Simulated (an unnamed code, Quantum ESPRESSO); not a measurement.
# GaP (F-43m): zone-centre phonons, part 2 of 3

Wanted: the vibrations of GaP (F-43m) at Γ, by two programs.

Quantum ESPRESSO 7.5; DFT PBE, scalar-relativistic, plane waves, JTH PAW pseudopotentials.

So far, gap on the k-mesh (eV): step 2 (a probe with smearing) 1.65; step 3 (relaxation) 1.58. The relaxed cell has a = 5.505 Å (conventional setting).

**5. Linear response at Γ**

At q = 0 one unit cell holds all displacements; symmetry groups them into irreducible representations that are solved one by one. The response to a field gives ε∞ and the Born charges, which polar modes need.

ph.in reads:

```
phonons
&INPUTPH
  prefix = 'x'
  outdir = './tmp'
  fildyn = 'g.dyn'
  tr2_ph = 1.0d-18
  epsil  = .true.
/
0.000000000 0.000000000 0.000000000
```

Launch:

```console
$ OMP_NUM_THREADS=1 mpirun -n 4 ph.x -nk 4 -in ph.in > ph.out
```

The log of the run:

```text
[banners, grids, parts of the stress and lines that vanish by symmetry left out]
[banner, memory and clock lines left out]
Program PHONON v.7.5

     ./tmp/x.save/

     file Ga.upf: wavefunction(s)  0S 4P 0P 3D 0D renormalized
     file P.upf: wavefunction(s)  0S 0P renormalized

     IMPORTANT: XC functional enforced from input :
     Exchange-correlation= PBE
                           (   1   4   3   4   0   0   0)
     Any further DFT definition will be discarded
     Please, verify this is what you really want

     G-vector sticks info

     Check: negative core charge=   -0.000002

     negative rho (up, down):  7.656E-04 0.000E+00
     Reading collected, re-writing distributed wavefunctions in ./tmp/

     Number and degeneracy of irreps per q-point
       N         xq(1)         xq(2)         xq(3)   N irreps
       1   0.000000000   0.000000000   0.000000000       2
        3   3

     Calculation of q =    0.0000000   0.0000000   0.0000000

     phonons

     bravais-lattice index     =            2
     lattice parameter (alat)  =      10.4028  a.u.
     unit-cell volume          =     281.4455 (a.u.)^3
     number of atoms/cell      =            2
     number of atomic types    =            2
     kinetic-energy cut-off    =      50.0000  Ry
     charge density cut-off    =     250.0000  Ry
     convergence threshold     =      1.0E-18
     beta                      =       0.7000
     number of iterations used =            4
     Exchange-correlation= PBE
                           (   1   4   3   4   0   0   0)

     celldm(1)=   10.40283  celldm(2)=    0.00000  celldm(3)=    0.00000
     celldm(4)=    0.00000  celldm(5)=    0.00000  celldm(6)=    0.00000

     crystal axes: (cart. coord. in units of alat)
               a(1) = ( -0.5000  0.0000  0.5000 )
               a(2) = (  0.0000  0.5000  0.5000 )
               a(3) = ( -0.5000  0.5000  0.0000 )

     reciprocal axes: (cart. coord. in units 2 pi/alat)
               b(1) = ( -1.0000 -1.0000  1.0000 )
               b(2) = (  1.0000  1.0000  1.0000 )
               b(3) = ( -1.0000  1.0000 -1.0000 )

     Atoms inside the unit cell:

     Cartesian axes

     site n.  atom      mass           positions (alat units)
        1  Ga     69.7230   tau(    1) = (    0.00000    0.00000    0.00000  )
        2  P      30.9738   tau(    2) = (   -0.25000    0.25000    0.25000  )

     Computing dynamical matrix for
                    q = (   0.0000000   0.0000000   0.0000000 )

     25 Sym.Ops. (with q -> -q+G )

     G cutoff =  685.3039  (  18883 G-vectors)     FFT grid: ( 40, 40, 40)
     G cutoff =  548.2431  (  13539 G-vectors)  smooth grid: ( 36, 36, 36)
     number of k points=    29
                       cart. coord. in units 2pi/alat
        k(    1) = (   0.0000000   0.0000000   0.0000000), wk =   0.0039062
        k(    2) = (  -0.1250000   0.1250000  -0.1250000), wk =   0.0312500
        k(    3) = (  -0.2500000   0.2500000  -0.2500000), wk =   0.0312500
        [... further k-points left out ...]

     PseudoPot. # 1 for Ga read from file:
     ./pseudo/Ga.upf
     Pseudo is Projector augmented-wave + core cor, Zval = 13.0
     Shape of augmentation charge: BESSEL
     Using radial grid of 1052 points,  6 beta functions with:
                l(1) =   0
                l(2) =   0
                l(3) =   1
                l(4) =   1
                l(5) =   2
                l(6) =   2
     Q(r) pseudized with 0 coefficients

     PseudoPot. # 2 for P  read from file:
     ./pseudo/P.upf
     Pseudo is Projector augmented-wave + core cor, Zval =  5.0
     Shape of augmentation charge: SINC**2
     Using radial grid of  994 points,  4 beta functions with:
                l(1) =   0
                l(2) =   0
                l(3) =   1
                l(4) =   1
     Q(r) pseudized with 0 coefficients

     Mode symmetry, T_d (-43m)  point group:

     Electric field:
     Dielectric constant
     Born effective charges as d Force / d E

     Atomic displacements:
     There are    2 irreducible representations

     Representation     1      3 modes -  To be done

     Representation     2      3 modes -  To be done

     Alpha used in Ewald sum =   2.5000

     negative rho (up, down):  7.656E-04 0.000E+00

     Electric Fields Calculation

      thresh= 1.000E-02 alpha_mix =  0.700 |ddv_scf|^2 =  1.070E-07

      thresh= 3.271E-05 alpha_mix =  0.700 |ddv_scf|^2 =  1.095E-08

      thresh= 1.046E-05 alpha_mix =  0.700 |ddv_scf|^2 =  5.211E-10

      thresh= 2.283E-06 alpha_mix =  0.700 |ddv_scf|^2 =  5.168E-12

      thresh= 2.273E-07 alpha_mix =  0.700 |ddv_scf|^2 =  9.139E-14

      thresh= 3.023E-08 alpha_mix =  0.700 |ddv_scf|^2 =  1.826E-15

      thresh= 4.273E-09 alpha_mix =  0.700 |ddv_scf|^2 =  1.057E-16

      thresh= 1.028E-09 alpha_mix =  0.700 |ddv_scf|^2 =  9.985E-19

     End of electric fields calculation

          Dielectric constant in cartesian axis

          (      11.626315438       0.000000000       0.000000000 )
          (       0.000000000      11.626315438      -0.000000000 )
          (       0.000000000      -0.000000000      11.626315438 )

          Effective charges (d Force / dE) in cartesian axis without acoustic sum rule applied (asr)

           atom    1  Ga    Mean Z*:        2.20398
      Ex  (        2.20398       -0.00000        0.00000 )
      Ey  (       -0.00000        2.20398       -0.00000 )
      Ez  (       -0.00000       -0.00000        2.20398 )
           atom    2  P     Mean Z*:       -2.32172
      Ex  (       -2.32172        0.00000       -0.00000 )
      Ey  (        0.00000       -2.32172       -0.00000 )
      Ez  (       -0.00000       -0.00000       -2.32172 )

          Effective charges Sum: Mean:       -0.11774
             -0.11774       -0.00000       -0.00000
             -0.00000       -0.11774       -0.00000
             -0.00000       -0.00000       -0.11774

          Effective charges (d Force / dE) in cartesian axis with asr applied:
           atom    1  Ga    Mean Z*:        2.26285
      E*x (        2.26285       -0.00000        0.00000 )
      E*y (       -0.00000        2.26285        0.00000 )
      E*z (        0.00000       -0.00000        2.26285 )
           atom    2  P     Mean Z*:       -2.26285
      E*x (       -2.26285        0.00000       -0.00000 )
      E*y (        0.00000       -2.26285       -0.00000 )
      E*z (       -0.00000        0.00000       -2.26285 )

     Representation #   1 modes #   1   2   3

     Self-consistent Calculation

      thresh= 1.000E-02 alpha_mix =  0.700 |ddv_scf|^2 =  5.661E-08

      thresh= 2.379E-05 alpha_mix =  0.700 |ddv_scf|^2 =  3.899E-09

      thresh= 6.244E-06 alpha_mix =  0.700 |ddv_scf|^2 =  6.522E-11

      thresh= 8.076E-07 alpha_mix =  0.700 |ddv_scf|^2 =  3.925E-13

      thresh= 6.265E-08 alpha_mix =  0.700 |ddv_scf|^2 =  1.777E-14

      thresh= 1.333E-08 alpha_mix =  0.700 |ddv_scf|^2 =  1.712E-16

[...]
End of self-consistent calculation

     Convergence has been achieved

     Representation #   2 modes #   4   5   6

     Self-consistent Calculation

[...]
thresh= 1.841E-05 alpha_mix =  0.700 |ddv_scf|^2 =  1.316E-09

      thresh= 3.628E-06 alpha_mix =  0.700 |ddv_scf|^2 =  4.156E-11

      thresh= 6.447E-07 alpha_mix =  0.700 |ddv_scf|^2 =  2.808E-12

      thresh= 1.676E-07 alpha_mix =  0.700 |ddv_scf|^2 =  2.454E-14

      thresh= 1.567E-08 alpha_mix =  0.700 |ddv_scf|^2 =  1.912E-15

      thresh= 4.372E-09 alpha_mix =  0.700 |ddv_scf|^2 =  3.193E-17

      thresh= 5.651E-10 alpha_mix =  0.700 |ddv_scf|^2 =  3.606E-19

     End of self-consistent calculation

     Convergence has been achieved

     Number of q in the star =    1
     List of q in the star:
          1   0.000000000   0.000000000   0.000000000

          Dielectric constant in cartesian axis

          (      11.626315438       0.000000000       0.000000000 )
          (       0.000000000      11.626315438      -0.000000000 )
          (       0.000000000      -0.000000000      11.626315438 )

          Effective charges (d Force / dE) in cartesian axis without acoustic sum rule applied (asr)

           atom    1  Ga    Mean Z*:        2.20398
      Ex  (        2.20398       -0.00000        0.00000 )
      Ey  (       -0.00000        2.20398       -0.00000 )
      Ez  (       -0.00000       -0.00000        2.20398 )
           atom    2  P     Mean Z*:       -2.32172
      Ex  (       -2.32172        0.00000       -0.00000 )
      Ey  (        0.00000       -2.32172       -0.00000 )
      Ez  (       -0.00000       -0.00000       -2.32172 )

          Effective charges Sum: Mean:       -0.11774
             -0.11774       -0.00000       -0.00000
             -0.00000       -0.11774       -0.00000
             -0.00000       -0.00000       -0.11774

          Effective charges (d Force / dE) in cartesian axis with asr applied:
           atom    1  Ga    Mean Z*:        2.26285
      E*x (        2.26285       -0.00000        0.00000 )
      E*y (       -0.00000        2.26285        0.00000 )
      E*z (        0.00000       -0.00000        2.26285 )
           atom    2  P     Mean Z*:       -2.26285
      E*x (       -2.26285        0.00000       -0.00000 )
      E*y (        0.00000       -2.26285       -0.00000 )
      E*z (       -0.00000        0.00000       -2.26285 )

     Diagonalizing the dynamical matrix

     q = (    0.000000000   0.000000000   0.000000000 )

 **************************************************************************
     freq (    1) =       0.209817 [THz] =       6.998751 [cm-1]
     freq (    2) =       0.209817 [THz] =       6.998751 [cm-1]
     freq (    3) =       0.209817 [THz] =       6.998751 [cm-1]
     freq (    4) =      10.339890 [THz] =     344.901590 [cm-1]
     freq (    5) =      10.339890 [THz] =     344.901590 [cm-1]
     freq (    6) =      10.339890 [THz] =     344.901590 [cm-1]
 **************************************************************************

     Mode symmetry, T_d (-43m)  point group:

     freq (   1-   3) =          7.0  [cm-1]   --> T_2  G_15 P_4   I+R
     freq (   4-   6) =        344.9  [cm-1]   --> T_2  G_15 P_4   I+R
```

Numbers from this step:

| Item | Value |
| --- | --- |
| miss of the charge sum rule | 0.1177 e |
| largest acoustic frequency at the zone centre before the sum rule | 7 cm⁻¹ |
| highest optical zone-centre mode (no LO-TO term) | 344.9 cm⁻¹ |
| lowest optical zone-centre mode | 344.9 cm⁻¹ |
| mean high-frequency dielectric constant | 11.63 |
| largest Born charge in size (third of the trace) | 2.322 e |

Optical modes; normalised displacements of the dynamical-matrix file. Modes at Γ, with each element's share of the kinetic energy:

```csv
mode,frequency (cm⁻¹),symmetry,Ga %,P %
1,344.9,T2,31,69
2,344.9,T2,31,69
3,344.9,T2,31,69
```

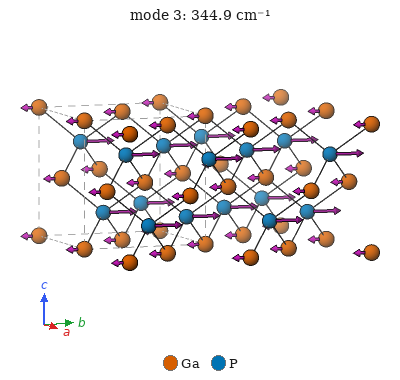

Displacement patterns of mode 3 at Γ; arrows are exaggerated. Bonds to atoms that aren't drawn are left out. 2×2×1 conventional cells are drawn. Some periodic images of atoms are drawn too.

Born charge (rows field, columns displacement), before the sum rule (e), principal values of the symmetric part by kind of site:

```csv
atom,atoms with these values,low,middle,high,mean
Ga1,1,2.20,2.20,2.20,2.20
P2,1,-2.32,-2.32,-2.32,-2.32
```

In full for Ga1:

```
2.20 0.00 0.00
0.00 2.20 0.00
0.00 0.00 2.20
```

High-frequency dielectric tensor:

```
11.63  0.00  0.00
 0.00 11.63  0.00
 0.00  0.00 11.63
```

The acoustic modes at Γ come out as far as 7.0 cm⁻¹ from zero, where they should vanish, a small numerical error; the Born charges miss their sum rule by 0.12 e, too much: mesh or cutoff is short for the field response.

**6. Modes with the sum rule**

A rigid shift of the crystal must cost nothing, but grids and finite bases break this; the acoustic sum rule is imposed before the matrix is diagonalised again. With Born charges the intensities follow, and the static dielectric tensor.

dynmat.in reads:

```
&INPUT
  fildyn = 'g.dyn'
  asr    = 'simple'
  lperm  = .true.
/
```

Launch:

```console
$ dynmat.x -in dynmat.in > dynmat.out
```

The log of the run:

```text
[banner, memory and clock lines left out]
Program DYNMAT v.7.5

     Reading Dynamical Matrix from file g.dyn
     ...Force constants read
     ...epsilon and Z* read
     A direction for q was not specified:TO-LO splitting will be absent

     Polarizability (A^3 units)
     multiply by 0.220162 for Clausius-Mossotti correction
        35.267170    0.000000    0.000000
         0.000000   35.267170   -0.000000
         0.000000   -0.000000   35.267170

     IR activities are in (D/A)^2/amu units

# mode   [cm-1]    [THz]      IR
    1     -0.00   -0.0000    0.0000
    2      0.00    0.0000    0.0000
    3      0.00    0.0000    0.0000
    4    344.85   10.3383    5.5084
    5    344.85   10.3383    5.5084
    6    344.85   10.3383    5.5084

Electronic dielectric permittivity tensor (relative, adimensional)
        11.626315    0.000000    0.000000
         0.000000   11.626315   -0.000000
         0.000000   -0.000000   11.626315

 ... with zone-center polar mode contributions
        13.995113    0.000000    0.000000
         0.000000   13.995113    0.000000
         0.000000    0.000000   13.995113
```

Read from the output:

```
mean static dielectric constant : 14.00
```

Zone-centre frequencies as printed; negative means imaginary. Modes:

```csv
mode,frequency (cm⁻¹)
1,0
2,0
3,0
4,344.9
5,344.9
6,344.9
```

Degenerate modes summed, no LO-TO term. Infrared lines, with heights relative to the strongest:

```csv
position (cm⁻¹),lines merged,label,"IR intensity, relative"
345,3,T2,100
```

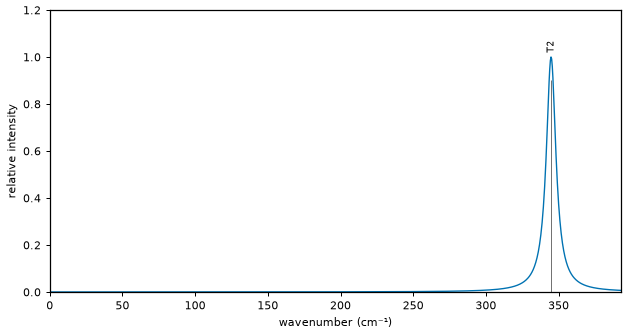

The infrared spectrum, broadened with Lorentzians of width 8 cm⁻¹; bars mark the lines.

Static dielectric tensor (ions relaxed, fixed cell):

```
14.00  0.00  0.00
 0.00 14.00  0.00
 0.00  0.00 14.00
```

The rule moves no optical mode by more than 0.1 cm⁻¹.

**7. Sum rules set otherwise: a sum rule for molecules or wires on a crystal**

This rule also removes rotations, which suits molecules and not a crystal; it is tried to see the harm.

dynmat.in reads:

```
&INPUT
  fildyn = 'g.dyn'
  asr    = 'zero-dim'
  lperm  = .true.
/
```

Launch:

```console
$ dynmat.x -in dynmat.in > dynmat.out
```

The log of the run:

```text
[banner, memory and clock lines left out]
Program DYNMAT v.7.5

     Reading Dynamical Matrix from file g.dyn
     ...Force constants read
     ...epsilon and Z* read
     Acoustic Sum Rule: || Z*(ASR) - Z*(orig)|| =    4.528005E+00
     Acoustic Sum Rule: ||dyn(ASR) - dyn(orig)||=    5.462427E-01
     A direction for q was not specified:TO-LO splitting will be absent

     Polarizability (A^3 units)
     multiply by 0.220162 for Clausius-Mossotti correction
        35.267170    0.000000    0.000000
         0.000000   35.267170   -0.000000
         0.000000   -0.000000   35.267170

     IR activities are in (D/A)^2/amu units

# mode   [cm-1]    [THz]      IR
    1     -0.00   -0.0000    0.0000
    2     -0.00   -0.0000    0.0000
    3      0.00    0.0000    0.0000
    4      0.00    0.0000    0.0000
    5      0.00    0.0000    0.0000
    6    344.93   10.3408    5.5084

Electronic dielectric permittivity tensor (relative, adimensional)
        11.626315    0.000000    0.000000
         0.000000   11.626315   -0.000000
         0.000000   -0.000000   11.626315

 ... with zone-center polar mode contributions
        12.415533   -0.789218   -0.789218
        -0.789218   12.415533    0.789218
        -0.789218    0.789218   12.415533
```

The run ended normally, but on settings that are not sound.

The fault: a sum rule for molecules or wires on a crystal; 2 optical modes are projected out to zero frequency, as if they were rotations, and the static dielectric tensor is spoilt.

For a crystal the rule has to be 'simple' or 'crystal'.

Zone-centre frequencies as printed; negative means imaginary. Modes:

```csv
mode,frequency (cm⁻¹)
1,0
2,0
3,0
4,0
5,0
6,344.9
```

**8. Sum rules set otherwise (asr crystal)**

The rule can be imposed in more than one way; the choices should agree where the raw error is small.

dynmat.in reads:

```
&INPUT
  fildyn = 'g.dyn'
  asr    = 'crystal'
  lperm  = .true.
/
```

Launch:

```console
$ dynmat.x -in dynmat.in > dynmat.out
```

The log of the run:

```text
[banner, memory and clock lines left out]
Program DYNMAT v.7.5

     Reading Dynamical Matrix from file g.dyn
     ...Force constants read
     ...epsilon and Z* read
     Acoustic Sum Rule: || Z*(ASR) - Z*(orig)|| =    1.442016E-01
     Acoustic Sum Rule: ||dyn(ASR) - dyn(orig)||=    4.389977E-04
     A direction for q was not specified:TO-LO splitting will be absent

     Polarizability (A^3 units)
     multiply by 0.220162 for Clausius-Mossotti correction
        35.267170    0.000000    0.000000
         0.000000   35.267170   -0.000000
         0.000000   -0.000000   35.267170

     IR activities are in (D/A)^2/amu units

# mode   [cm-1]    [THz]      IR
    1      0.00    0.0000    0.0000
    2      0.00    0.0000    0.0000
    3      0.00    0.0000    0.0000
    4    344.93   10.3408    5.5084
    5    344.93   10.3408    5.5084
    6    344.93   10.3408    5.5084

Electronic dielectric permittivity tensor (relative, adimensional)
        11.626315    0.000000    0.000000
         0.000000   11.626315   -0.000000
         0.000000   -0.000000   11.626315

 ... with zone-center polar mode contributions
        13.993968    0.000000    0.000000
         0.000000   13.993968    0.000000
         0.000000    0.000000   13.993968
```

Numbers from this step:

```
mean static dielectric constant : 13.99
```

Zone-centre frequencies as printed; negative means imaginary. Modes:

```csv
mode,frequency (cm⁻¹)
1,0
2,0
3,0
4,344.9
5,344.9
6,344.9
```

Against the first rule no mode moves by more than 0.1 cm⁻¹.

**9. Modes along a direction of q (1 0 0)**

A longitudinal polar mode sets up a macroscopic field that stiffens it; the term hangs on the direction from which q goes to zero.

dynmat.in reads:

```
&INPUT
  fildyn = 'g.dyn'
  asr    = 'simple'
  q(1)   = 1.0
  q(2)   = 0.0
  q(3)   = 0.0
/
```

Launch:

```console
$ dynmat.x -in dynmat.in > dynmat.out
```

The log of the run:

```text
[banner, memory and clock lines left out]
Program DYNMAT v.7.5

     Reading Dynamical Matrix from file g.dyn
     ...Force constants read
     ...epsilon and Z* read

     Polarizability (A^3 units)
     multiply by 0.220162 for Clausius-Mossotti correction
        35.267170    0.000000    0.000000
         0.000000   35.267170   -0.000000
         0.000000   -0.000000   35.267170

     IR activities are in (D/A)^2/amu units

# mode   [cm-1]    [THz]      IR
    1      0.00    0.0000    0.0000
    2      0.00    0.0000    0.0000
    3      0.00    0.0000    0.0000
    4    344.85   10.3383    5.5084
    5    344.85   10.3383    5.5084
    6    378.35   11.3427    5.5084
```

Read from the output:

```
highest mode moved by the LO-TO term : 378.4 cm⁻¹
```

Zone-centre frequencies as printed; negative means imaginary. Modes:

```csv
mode,frequency (cm⁻¹)
1,0
2,0
3,0
4,344.9
5,344.9
6,378.4
```

The field moves one mode, from 345 to 378 cm⁻¹; the others stay.

(Continued in part 3 of 3.)

[Host names and launcher messages were left out of these logs when they were recorded.]

[Logs are printed without paths, hosts, clocks, repeated set-up lines and the standing remarks that a program may print on its own settings, such as how far it seeks lower states.]

[Hosts, paths, dates, database ids (printed as entryN), source tags and the programs' standing remarks are cut or masked in the printed files.]
